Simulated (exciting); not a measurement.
Consider PbF2 (Fluorocronite), space group Fm-3m.

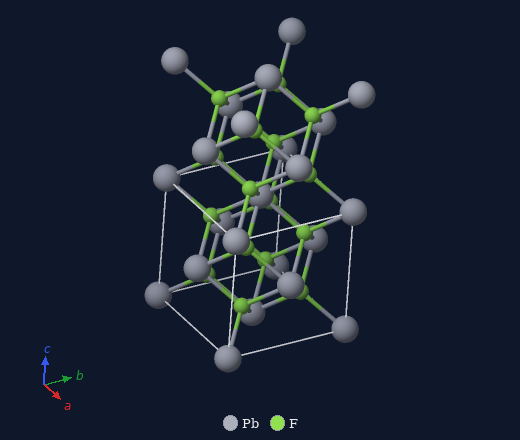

The structure (lead light grey, fluorine green). 1×1×2 conventional cells are drawn. Some periodic images of atoms are drawn too.

```xyz
3
Lattice="0.0000 2.9637 2.9637 2.9637 0.0000 2.9637 2.9637 2.9637 0.0000" Properties=species:S:1:pos:R:3 pbc="T T T"
Pb    0.0000    0.0000    0.0000
F     4.4455    4.4455    4.4455
F     1.4818    1.4818    1.4818
```

Absorber: atom 2, with 4 Pb at 2.57 Å (tetrahedral, site symmetry -43m). Method: exciting, all-electron LAPW+lo, PBEsol, exchange and screened direct term (singlet BSE), 5×5×5 shifted k points, 20 conduction bands, |G+q| up to 3 bohr⁻¹, full RPA screening with nempty = 43, Lorentzian half width 0.45 eV.

The database entry behind the starting cell differs from later determinations by our own check (0.1 to 0.3 % short, probably kX units), so it need not match the best structure at ambient conditions.

**Question.** Predict the F K near-edge structure at this level.

Bound core exciton? Yes on this mesh: the first bright state (over 5 % of the brightest) lies at -0.64 eV from the Kohn–Sham onset; weaker or dark states reach down to -1.20 eV. Maxima (height): -0.6 eV (1.00), 1.0 eV (0.44), 8.7 eV (0.36) and 10.9 eV (0.31).

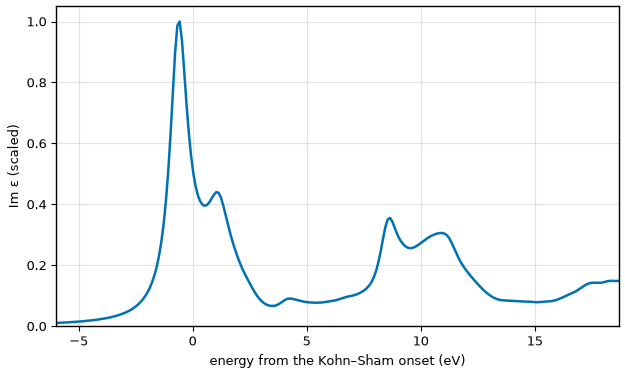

Energy from the Kohn–Sham onset, core level to the lowest empty state found on the meshes used; Im ε in relative units.

With 125 k points the binding energies are rough. Exchange and the short-range direct term aren't converged in the kernel cutoff. The zero comes from the unshifted 4×4×4 ground-state mesh; it is exact only where the band minimum lies on that mesh. The Kohn–Sham onset, 655 eV, is no photon energy: the scale needs a rigid shift. No quasiparticle correction widens the gap or stretches the bands. Vibrations and energy-dependent lifetimes are left out. The structure is a published determination, not relaxed.

Measured cost of this study's runs, whether or not they are used above (exciting, PBEsol, LAPW, PbF2, 3 atoms), all on 2 MPI ranks of Arm Neoverse V1, shared host:

| run | k-mesh | empty bands | runs | wall time |
| --- | --- | --- | --- | --- |
| SCF | 4×4×4 | – | 2 | 22 to 24 s each |
| core-level BSE | 5×5×5 | 20 | 1 | 32 min |

Each time is that of one step. Some steps read the files of earlier runs, which need not all be listed here.

[Banner, clock and machine lines of the logs are left out without a mark of their own.]

[Logs are printed without paths, hosts, clocks, repeated set-up lines and the standing remarks that a program may print on its own settings, such as how far it seeks lower states.]

[Hosts, paths, dates, database ids (printed as entryN), source tags and the programs' standing remarks are cut or masked in the printed files.]
